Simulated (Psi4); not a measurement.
# NH3 (ammonia): a chain of runs

Aim: a geometry optimisation (B3LYP-D3(BJ)/def2-TZVP), then vibrational wavenumbers of NH3 (ammonia). 

The calculation is run with Psi4 1.11.

**The experiment to reproduce.**

From NIST CCCBDB, for the gas: dipole moment 1.47 D.

The results are compared with them further down.

### 1 Starting point

NH3: 4 atoms, total charge 0, spin state singlet. SMILES: `N`. Geometry: relaxed at PBE0-D4/def2-TZVP. The run starts from this shape.

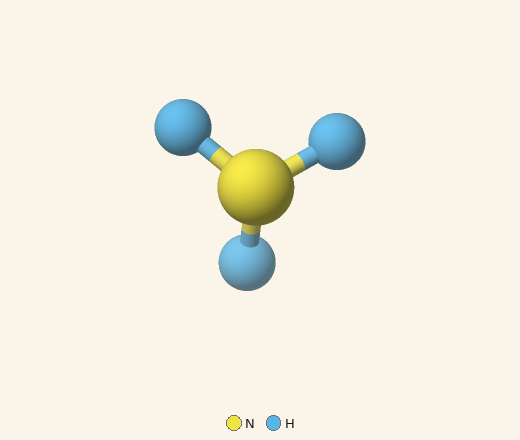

The structure, seen from a chosen angle (nitrogen yellow, hydrogen blue).

### 2 A structure relaxation at B3LYP-D3(BJ)/def2-TZVP (density fitting) (run 1)

Contents of input.dat:

```
memory 1.6 GB

molecule m {
  0 1
  N
  H 1 R2
  H 1 R3 2 A3
  H 1 R4 3 A4 2 D4

  R2 = 1.012576
  R3 = 1.012571
  A3 = 107.06361
  R4 = 1.01257
  A4 = 107.06239
  D4 = 114.53498
}

set globals {
  geom_maxiter 60
}

result, w = optimize("b3lyp-d3(bj)/def2-TZVP", return_wfn=True)
print_variables()
```

Launch:

```
$ psi4 -n 1 input.dat output.dat
```

output.dat:

```text
[...]
  Running in c1 symmetry.
[...]
  Nuclear repulsion =   11.949536131192712
[...]
  Multiplicity = 1
[...]
  Nalpha       = 5
  Nbeta        = 5
[...]
    Number of basis functions: 49
[...]
   @DF-RKS iter   1:   -56.31891127339226   -1.44771e-01   1.67738e-02 DIIS/ADIIS
[...]
   @DF-RKS iter   6:   -56.58693777620034   -1.49214e-13   2.97996e-09 DIIS
[...]
    Orbital Energies [Eh]
    ---------------------
    Doubly Occupied:
       1A    -14.292024     2A     -0.853230     3A     -0.464063
       4A     -0.464062     5A     -0.268458
[...]
  @DF-RKS Final Energy:   -56.58693777620034
   => Energetics <=
    Nuclear Repulsion Energy =             11.9330400407013997
    One-Electron Energy =                 -99.6796059652498343
    Two-Electron Energy =                  37.6638181872058340
    DFT Exchange-Correlation Energy =      -6.5029708054103192
    Empirical Dispersion Energy =          -0.0012192334474145
    VV10 Nonlocal Energy =                  0.0000000000000000
    Total Energy =                        -56.5869377762003367
[...]
 Multipole Moments:
 ------------------------------------------------------------------------------------
     Multipole            Electronic (a.u.)      Nuclear  (a.u.)        Total (a.u.)
 ------------------------------------------------------------------------------------
 L = 1.  Multiply by 2.5417464519 to convert [e a0] to [Debye]
 Dipole X            :          0.1601131           -0.6778904           -0.5177772
 Dipole Y            :         -0.1023456            0.4333059            0.3309603
 Dipole Z            :         -0.0754532            0.3194558            0.2440026
 Magnitude           :                                                    0.6611847
[...]
  -Total Gradient:
     Atom            X                  Y                   Z
    ------   -----------------  -----------------  -----------------
       1        0.000383631488    -0.000245972023    -0.000179290126
       2       -0.000104597890     0.000067080725     0.000129755062
       3       -0.000104663201     0.000144556365     0.000025309620
       4       -0.000175076656     0.000034521816     0.000024961944
[...]
    Final optimized geometry and variables:
    Molecular point group: c1
    Full point group: C1
    Geometry (in Angstrom), charge = 0, multiplicity = 1:
    N
    H             1          R2
    H             1          R3      2          A3
    H             1          R4      3          A4      2          D4
    A3        =  107.2003353662
    A4        =  107.2002959763
    D4        =  114.8269932548
    R2        =    1.0138979812
    R3        =    1.0138991006
    R4        =    1.0138989787
[...]
```

Standard output:

```text
Optimizer: Optimization complete!
```

It took 11 s on 1 thread of Intel Xeon Platinum 8259CL at 2.50GHz (Skylake/Cascade Lake), shared host; peak memory 0.37 GiB.

Steps, from the record of the run:

```csv
step,energy from the first frame kept (eV),largest force (eV/Å)
0,0.0000,0.0618
1,-0.0002,0.0305
2,-0.0002,0.0252
```

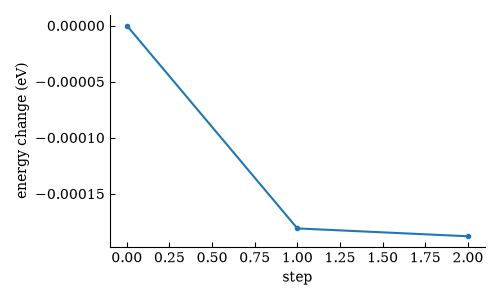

Energy along the run.

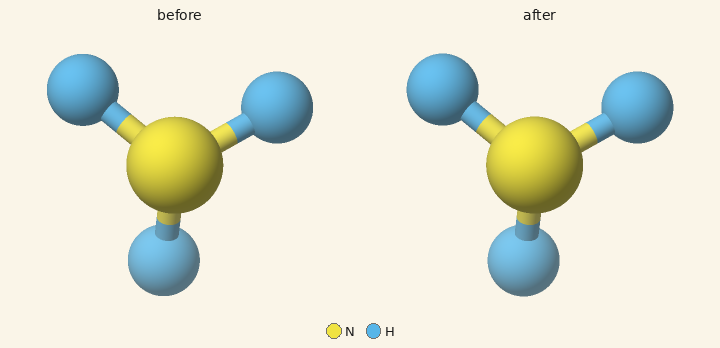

Before and after, at one scale.

After the run. Bond lengths: N1–H2 1.014 Å, N1–H3 1.014 Å, N1–H4 1.014 Å. Angles: H2–N1–H3 107.2°, H2–N1–H4 107.2°, H3–N1–H4 107.2°.

### 3 The harmonic vibrations at B3LYP-D3(BJ)/def2-TZVP (density fitting) (run 2)

Contents of h3n.in:

```
memory 1.6 GB

molecule m {
  0 1
  N     -0.069896     0.249120     0.111001
  H      0.491216    -0.302890     0.750085
  H     -0.889337    -0.301230    -0.120566
  H      0.467830     0.359510    -0.741440
}

set {
  t 298.15
  rotational_symmetry_number 3
}

energy_value, wavefunction = frequency("b3lyp-d3(bj)/def2-TZVP", return_wfn=True)
```

Launch:

```
$ psi4 -i h3n.in -o h3n.out -n 1
```

h3n.out (excerpt; [...] marks lines left out):

```text
[...]
  Running in c1 symmetry.
[...]
  Nuclear repulsion =   11.933037730165882
[...]
  Multiplicity = 1
[...]
  Nalpha       = 5
  Nbeta        = 5
[...]
    Number of basis functions: 49
[...]
   @DF-RKS iter   1:   -56.31917526475557   -1.46170e-01   1.67603e-02 ADIIS/DIIS
[...]
   @DF-RKS iter   9:   -56.58693560871824   -2.55795e-13   2.16449e-09 DIIS
[...]
    Orbital Energies [Eh]
    ---------------------
    Doubly Occupied:
       1A    -14.292130     2A     -0.853055     3A     -0.464010
       4A     -0.463915     5A     -0.268423
[...]
  @DF-RKS Final Energy:   -56.58693560871824
   => Energetics <=
    Nuclear Repulsion Energy =             11.9285044888646734
    One-Electron Energy =                 -99.6714114049203488
    Two-Electron Energy =                  37.6597663143485590
    DFT Exchange-Correlation Energy =      -6.5025757868172098
    Empirical Dispersion Energy =          -0.0012192201939122
    VV10 Nonlocal Energy =                  0.0000000000000000
    Total Energy =                        -56.5869356087182354
[...]
 Multipole Moments:
[...]
  -Total Gradient:
     Atom            X                  Y                   Z
    ------   -----------------  -----------------  -----------------
       1       -0.000992796825     0.000104468828     0.001042985248
       2       -0.000059190892    -0.000220508186     0.000055412255
       3        0.000264622909    -0.000026560399     0.000156559352
       4        0.000788862618     0.000140925316    -0.001256419159
[...]
  ==> Harmonic Vibrational Analysis <==
[...]
  Freq [cm^-1]                1032.7215           1672.0315           1672.0507
[...]
  IR activ [km/mol]            175.9191            21.3943             21.3975
[...]
  Freq [cm^-1]                3461.3063           3580.7593           3580.7659
[...]
  IR activ [km/mol]             1.0240              1.4961              1.4971
[...]
  Total E_0, Enthalpy at 0 [K]                                                          -56.55276658 [Eh]
[...]
  Total H, Enthalpy at  298.15 [K]                                                      -56.54895261 [Eh]
[...]
  Total G, Gibbs energy at  298.15 [K]                                                  -56.57079567 [Eh]
[...]
```

Wall time 53 s (1 thread of Intel Xeon Platinum 8259CL at 2.50GHz (Skylake/Cascade Lake), shared host); peak memory 0.37 GiB.

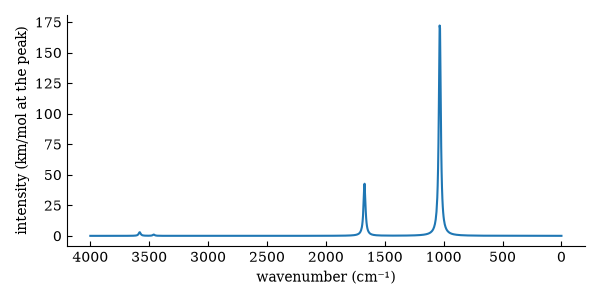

Harmonic infrared spectrum, unscaled, lines broadened by 10 cm⁻¹.

### 4 Results

```
                                                                                quantity             value
                                  run 1, B3LYP-D3(BJ)/def2-TZVP: total energy at the end      -56.58694 Eh
                                            run 1, B3LYP-D3(BJ)/def2-TZVP: dipole moment            1.68 D
                                              run 1, B3LYP-D3(BJ)/def2-TZVP: HOMO energy          -7.31 eV
                                              run 1, B3LYP-D3(BJ)/def2-TZVP: LUMO energy           0.64 eV
                                            run 1, B3LYP-D3(BJ)/def2-TZVP: HOMO–LUMO gap           7.94 eV
                                        run 1, B3LYP-D3(BJ)/def2-TZVP: dispersion energy      -3.20 kJ/mol
                               run 2, B3LYP-D3(BJ)/def2-TZVP: lowest harmonic wavenumber         1033 cm⁻¹
                              run 2, B3LYP-D3(BJ)/def2-TZVP: highest harmonic wavenumber         3581 cm⁻¹
                                        run 2, B3LYP-D3(BJ)/def2-TZVP: zero-point energy       89.7 kJ/mol
run 2, B3LYP-D3(BJ)/def2-TZVP: ideal-gas entropy at 298.15 K (symmetry number 3 as used)  46.0 cal/(mol K)
```

In words: The optimisation (run 1, B3LYP-D3(BJ)/def2-TZVP) took 3 steps and changed the energy by -0.000 eV. All 6 modes (run 2, B3LYP-D3(BJ)/def2-TZVP) are real, so the shape is a minimum at this level. The measured dipole moment is 1.47 D (NIST CCCBDB); the computed value is 0.21 D (14 %) too high.
